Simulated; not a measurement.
Consider CrPbO4 (Crocoite).

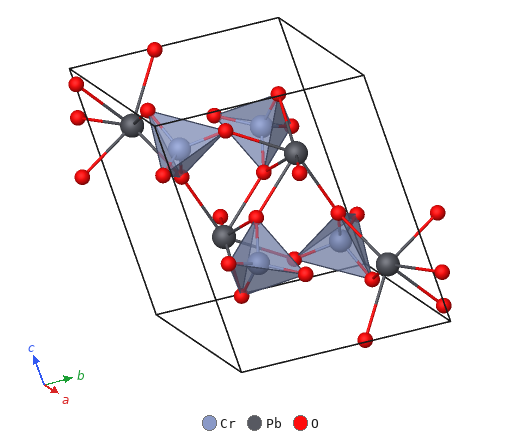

The structure (chromium light blue, lead dark grey, oxygen red). Some periodic images of atoms are drawn too.

```cif
data_structure
_symmetry_space_group_name_H-M 'P 1'
_symmetry_Int_Tables_number 1
_cell_length_a 6.7900
_cell_length_b 7.4300
_cell_length_c 8.7180
_cell_angle_alpha 90.000
_cell_angle_beta 127.099
_cell_angle_gamma 90.000
_cell_volume 350.80
loop_
_atom_site_label
_atom_site_type_symbol
_atom_site_fract_x
_atom_site_fract_y
_atom_site_fract_z
_atom_site_occupancy
Cr1 Cr 0.68275 0.16483 0.79874 1
Cr2 Cr 0.31725 0.66483 0.70126 1
Cr3 Cr 0.31725 0.83517 0.20126 1
Cr4 Cr 0.68275 0.33517 0.29874 1
Pb5 Pb 0.18714 0.13411 0.78424 1
Pb6 Pb 0.81286 0.63411 0.71576 1
Pb7 Pb 0.81286 0.86589 0.21576 1
Pb8 Pb 0.18714 0.36589 0.28424 1
O9 O 0.64943 0.09455 0.96235 1
O10 O 0.35057 0.59455 0.53765 1
O11 O 0.35057 0.90545 0.03765 1
O12 O 0.64943 0.40545 0.46235 1
O13 O 0.85494 0.34671 0.87543 1
O14 O 0.14506 0.84671 0.62457 1
O15 O 0.14506 0.65329 0.12457 1
O16 O 0.85494 0.15329 0.37543 1
O17 O 0.18282 0.51292 0.74548 1
O18 O 0.81718 0.01292 0.75452 1
O19 O 0.81718 0.48708 0.25452 1
O20 O 0.18282 0.98708 0.24548 1
O21 O 0.40381 0.21054 0.61067 1
O22 O 0.59619 0.71054 0.88933 1
O23 O 0.59619 0.78946 0.38933 1
O24 O 0.40381 0.28946 0.11067 1
```

Geometry: measured cell, ions relaxed with LDA. The runs that relaxed it are not among those shown. Spin-orbit coupling is left out unless a run names it.

Gaps computed with an electronic-structure code without a self-energy: LDA 1.75 eV and HSE06 2.76 eV.

Question: Estimate the G0W0@LDA gap with 4×2×2 mesh, 2961 empty bands, screening to 240 eV, hard PAW files.

About 3.40 eV: on its mesh the run moves the gap from 1.81 eV by +1.65 eV, and the mesh misses the edges by 0.06 eV. Among the scalar-relativistic levels given, HSE06 is nearest (−0.64 eV). Bands and cutoff are finite, so the gap is not at the basis limit. The miss can reach some tenths of an eV and take either sign; the mesh is an error of its own. The 4×2×2 mesh is coarse for this cell (its supercell is 15 Å along the shortest edge). The RPA ε∞ on it, from the LDA start, is 4.57, 4.90 and 5.97; such meshes misread the long-range screening, most where the gap is narrow. The runs have no spin polarisation. For a closed low-spin shell that is the natural state; where a d or f shell is open it is a constraint, and the gap is then not the crystal's own. With d states at the gap, one-shot GW leans hard on its start. The many-body steps are scalar-relativistic: spin-orbit coupling is not in them.

Measured cost of the runs behind these results (CrPbO4, 24 atoms), all on 1 × NVIDIA GB200 (shared by up to 2 runs) with 16 threads of Arm Neoverse V2, shared host:

| run | level | k-mesh | cutoff | empty bands | screening cutoff | frequencies | wall time |
| --- | --- | --- | --- | --- | --- | --- | --- |
| SCF and bands | LDA | 4×4×4 | 420 eV | – | – | – | 6.3 s |
| G0W0 | LDA | 4×2×2 | 930 eV | 2961 | 240 eV | contour deformation | 6.6 min |
| SCF and bands | HSE06 | 4×2×2 | 420 eV | – | – | – | 28 s |

[Paths, hosts, dates, memory and timing lines, banners, echoed tables and standing remarks are left out of the program output.]

[Logs are printed without paths, hosts, clocks, repeated set-up lines and the standing remarks that a program may print on its own settings, such as how far it seeks lower states.]

[Runs of the session that timed out or met a known fault of the program may be left out.]

[Cells called generated may have been cut or substituted from an entry of the Crystallography Open Database or the Materials Project.]

[Hosts, paths, dates, database ids (printed as entryN), source tags and the programs' standing remarks are cut or masked in the printed files.]
